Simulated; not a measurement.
# Atoms in NbSbO₄

NbSbO₄, orthorhombic, space group Pna2₁ (No. 33), a = 5.549 Å, b = 4.922 Å and c = 11.812 Å. Cell and atoms were relaxed with PBEsol.

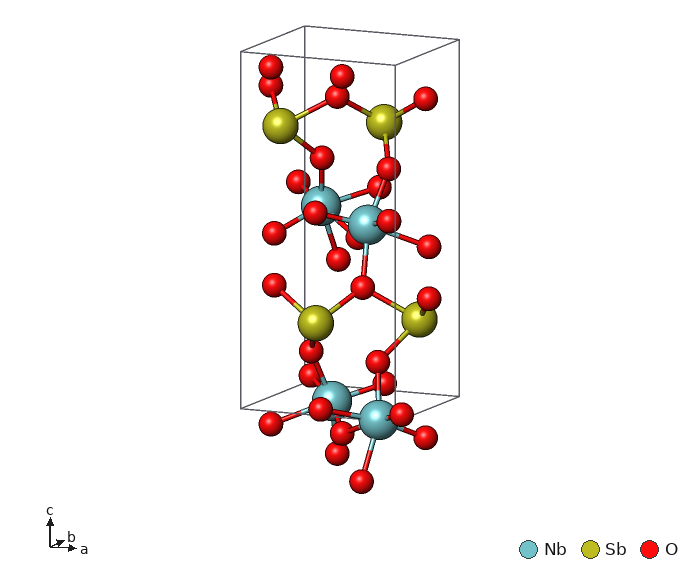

Thin lines mark the conventional cell. Atoms beyond the cell are drawn where they complete the neighbours of those inside.

Each Nb has six O neighbours, 1.84–2.12 Å away. Each Sb has three O neighbours, 2.03–2.12 Å away. Taken together, the bonds run through the whole crystal in three dimensions.

With 4 formula units in a cell of 322.6 Å³ the density is 5.74 g/cm³. Whether NbSbO₄ takes this structure at room conditions isn't tested here.

The run (cell relaxation, PBEsol, NbSbO4, 24 atoms, k-mesh 5×6×3, cutoff 420 eV) took 6.8 min on 4 threads of Arm Neoverse V1, shared host.
